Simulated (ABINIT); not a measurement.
# Optical-spectrum calculation, with input and output: W (part 1 of 2)

The run: optical-spectrum calculation of W (Im-3m, 1 atom in the cell). Method and program: Kohn-Sham DFT of a periodic cell, PBEsol, PseudoDojo NC SR PBEsol v0.4.1 standard, no spin polarisation (ABINIT 10.8.3).

The structure derives from an entry of the Crystallography Open Database.

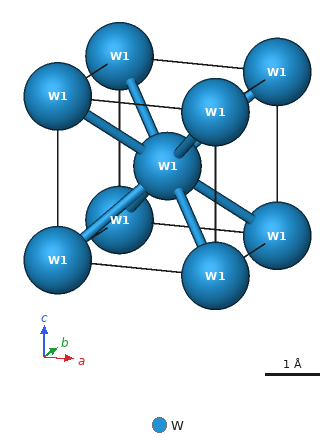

Fig. 1: The structure as given in the input (ball-and-stick view of the cell 2 times as large as that of the calculation, set on its symmetry axes, seen slightly off an axis; atoms are numbered from 1 in the order of the input). An atom can appear more than once, as a periodic image.

**Key numbers**

| quantity | value |
| --- | --- |
| outcome | converged |
| space group (tolerance 0.01 Å) | Im-3m (229) |
| electrons treated | 14 |
| free energy | −2063.4757 eV |
| Fermi energy | 19.419 eV |
| pressure | −3.12 GPa |
| largest force (length of the vector) | under 0.001 eV/Å |
| hardware | 1 thread of Arm Neoverse V2, 24 GiB of memory available, shared host |

Points of doubt noted for this run: cutoff too low for stress; no intraband term. Spin–orbit coupling is left out, which matters for W.

**Input**
```
ndtset 3

pp_dirpath "./"
pseudos "W.upf"

acell 5.1791760466 5.1791760466 5.1791760466
rprim
    -0.5773502692     0.5773502692     0.5773502692
     0.5773502692    -0.5773502692     0.5773502692
     0.5773502692     0.5773502692    -0.5773502692
ntypat 1
znucl 74
natom 1
typat 1
xred
            0.0            0.0            0.0

ecut 31.0

ngkpt 16 16 16
nshiftk 2
shiftk
     0.2500000000     0.2500000000     0.2500000000
    -0.2500000000    -0.2500000000    -0.2500000000
istwfk *1

ixc -116133

occopt 4
tsmear 0.136 eV

nstep 80

iomode 3
prteig 0
prtebands 0

nband1 11
tolvrs1 1.0e-12
prtden1 1
prtwf1 0
kptopt1 1

iscf2 -3
getden2 1
nband2 17
nbdbuf2 4
tolwfr2 1.0e-12
nstep2 120
prtden2 0
kptopt2 1

optdriver3 8
wfk_task3 "wfk_optics_fullbz"
getwfk3 2
nband3 13
kptopt3 1
prtevk3 1
inclvkb3 2
```

**File optic.abi**
```
&FILES
 ddkfile_1 = 'runo_DS3_1_EVK.nc',
 ddkfile_2 = 'runo_DS3_2_EVK.nc',
 ddkfile_3 = 'runo_DS3_3_EVK.nc',
 wfkfile = 'runo_DS3_WFK.nc'
/
&PARAMETERS
 broadening = 0.005512,
 domega = 0.002,
 maxomega = 0.8,
 scissor = 0.000000,
 tolerance = 0.002
/
&COMPUTATIONS
 num_lin_comp = 1,
 lin_comp = 11,
 num_nonlin_comp = 0
/
```

Launch command:
```bash
abinit run.abi > log 2>&1
optic optic.abi > optic.log 2>&1
```

**Output**
```
.Version 10.8.3 of ABINIT
 DATASET    1 : space group Im -3 m (#229); Bravais cI (body-center cubic)
================================================================================
 Values of the parameters that define the memory need for DATASET  1.
     intxc =       0    ionmov =       0      iscf =       7    lmnmax =       8
     lnmax =       8     mgfft =      27  mpssoang =       4    mqgrid =    3001
     natom =       1  nloc_mem =       1    nspden =       1   nspinor =       1
    nsppol =       1      nsym =      48    n1xccc =    2501    ntypat =       1
    occopt =       4   xclevel =       2
       mpw =         917          nfft =       19683          nkpt =         240
================================================================================
================================================================================

 DATASET    2 : space group Im -3 m (#229); Bravais cI (body-center cubic)
================================================================================
 Values of the parameters that define the memory need for DATASET  2.
     intxc =       0    ionmov =       0      iscf =      -3    lmnmax =       8
     lnmax =       8     mgfft =      27  mpssoang =       4    mqgrid =    3001
     natom =       1  nloc_mem =       1    nspden =       1   nspinor =       1
    nsppol =       1      nsym =      48    n1xccc =    2501    ntypat =       1
    occopt =       4   xclevel =       2
       mpw =         917          nfft =       19683          nkpt =         240
================================================================================
================================================================================

 DATASET    3 : space group Im -3 m (#229); Bravais cI (body-center cubic)
================================================================================
 Values of the parameters that define the memory need for DATASET  3.
     intxc =       0    ionmov =       0      iscf =       7    lmnmax =       8
     lnmax =       8     mgfft =      27  mpssoang =       4    mqgrid =    3001
     natom =       1  nloc_mem =       1    nspden =       1   nspinor =       1
    nsppol =       1      nsym =      48    n1xccc =    2501    ntypat =       1
    occopt =       4   xclevel =       2
       mpw =         917          nfft =       19683          nkpt =         240
================================================================================
================================================================================

--------------------------------------------------------------------------------
------------- Echo of variables that govern the present computation ------------
--------------------------------------------------------------------------------
 -outvars: echo values of preprocessed input variables --------
            acell      5.1791760466E+00  5.1791760466E+00  5.1791760466E+00 Bohr
              amu      1.83850000E+02
             ecut      3.10000000E+01 Hartree
           getden1          0
           getden2          1
           getden3          0
           getwfk1          0
           getwfk2          0
           getwfk3          2
             iscf1          7
             iscf2         -3
             iscf3          7
              ixc     -116133
           jdtset        1    2    3
                       outvar_i_n : Printing only first  50 k-points.
         kptrlatt       16    0   16      0   16   16    -16  -16    0
          kptrlen      9.56863579E+01
            natom           1
            nband1         11
            nband2         17
            nband3         13
           nbdbuf1          0
           nbdbuf2          4
           nbdbuf3          0
           ndtset           3
            ngfft          27      27      27
             nkpt         240
            nstep1         80
            nstep2        120
            nstep3         80
             nsym          48
           ntypat           1
                       prtocc : prtvol=0, do not print more k-points.
                       prtocc : prtvol=0, do not print more k-points.
                       prtocc : prtvol=0, do not print more k-points.
           occopt           4
        optdriver1          0
        optdriver2          0
        optdriver3          8
           prtden1          1
           prtden2          0
           prtden3          1
        prtebands           0
           prteig           0
           prtevk1          0
           prtevk2          0
           prtevk3          1
            prtwf1          0
            prtwf2          1
            prtwf3          1
            rprim     -5.7735026920E-01  5.7735026920E-01  5.7735026920E-01
                       5.7735026920E-01 -5.7735026920E-01  5.7735026920E-01
                       5.7735026920E-01  5.7735026920E-01 -5.7735026920E-01
           shiftk      5.00000000E-01  5.00000000E-01 -5.00000000E-01
          spgroup         229
           tolvrs1     1.00000000E-12
           tolvrs2     0.00000000E+00
           tolvrs3     0.00000000E+00
           tolwfr1     0.00000000E+00
           tolwfr2     1.00000000E-12
           tolwfr3     0.00000000E+00
           tsmear      4.99790782E-03 Hartree
            typat      1
         wfk_task1          0
         wfk_task2          0
         wfk_task3          7
                       outvars : Printing only first  50 k-points.
            znucl       74.00000

================================================================================

 chkinp: Checking input parameters for consistency, jdtset=   1.

 chkinp: Checking input parameters for consistency, jdtset=   2.

 chkinp: Checking input parameters for consistency, jdtset=   3.

================================================================================
== DATASET  1 ==================================================================

--- !DatasetInfo
iteration_state: {dtset: 1, }
dimensions: {natom: 1, nkpt: 240, mband: 11, nsppol: 1, nspinor: 1, nspden: 1, mpw: 917, }
cutoff_energies: {ecut:  31.0, pawecutdg:  -1.0, }
electrons: {nelect:   1.40000000E+01, charge:   0.00000000E+00, occopt:   4.00000000E+00, tsmear:   4.99790782E-03, }
meta: {optdriver: 0, ionmov: 0, optcell: 0, iscf: 7, paral_kgb: 0, }
...

 Real(R)+Recip(G) space primitive vectors, cartesian coordinates (Bohr,Bohr^-1):
 R(1)= -2.9901987  2.9901987  2.9901987  G(1)=  0.0000000  0.1672130  0.1672130
 R(2)=  2.9901987 -2.9901987  2.9901987  G(2)=  0.1672130  0.0000000  0.1672130
 R(3)=  2.9901987  2.9901987 -2.9901987  G(3)=  0.1672130  0.1672130  0.0000000
 Unit cell volume ucvol=  1.0694491E+02 bohr^3
 Angles (23,13,12)=  1.09471221E+02  1.09471221E+02  1.09471221E+02 degrees

 getcut: wavevector=  0.0000  0.0000  0.0000  ngfft=  27  27  27
         ecut(hartree)=     31.000   => boxcut(ratio)=   2.00590

--- Pseudopotential description ------------------------------------------------
- pspini: atom type   1  psp file is ./W.upf
  74.00000  14.00000  180301                  znucl, zion, pspdat
12 -116133 3 -1 1396                          pspcod,pspxc,lmax,lloc,mmax
     nproj     2     2     2     2

   1.61191382E+02                                ecore*ucvol(ha*bohr**3)
--------------------------------------------------------------------------------

================================================================================

--- !BeginCycle
iteration_state: {dtset: 1, }
solver: {iscf: 7, nstep: 80, nline: 4, wfoptalg: 0, }
tolerances: {tolvrs: 1.00E-12, }
...

     iter   Etot(hartree)      deltaE(h)  residm     vres2
 ETOT  1  -75.806806083172    -7.581E+01 3.054E-01 2.305E+01
 ETOT  2  -75.830679326455    -2.387E-02 2.970E-02 2.466E+00
 ETOT  3  -75.831331778127    -6.525E-04 3.577E-03 1.067E-03
 ETOT  4  -75.831332277084    -4.990E-07 2.630E-03 4.793E-06
 ETOT  5  -75.831332278382    -1.298E-09 1.768E-03 5.665E-09
 ETOT  6  -75.831332278383    -1.307E-12 9.571E-04 1.543E-10
 ETOT  7  -75.831332278386    -3.297E-12 6.445E-04 5.749E-14

 At SCF step    7       vres2   =  5.75E-14 < tolvrs=  1.00E-12 =>converged.

 Cartesian components of stress tensor (hartree/bohr^3)
  sigma(1 1)=  1.05999497E-04  sigma(3 2)=  0.00000000E+00
  sigma(2 2)=  1.05999497E-04  sigma(3 1)=  0.00000000E+00
  sigma(3 3)=  1.05999497E-04  sigma(2 1)=  0.00000000E+00
```
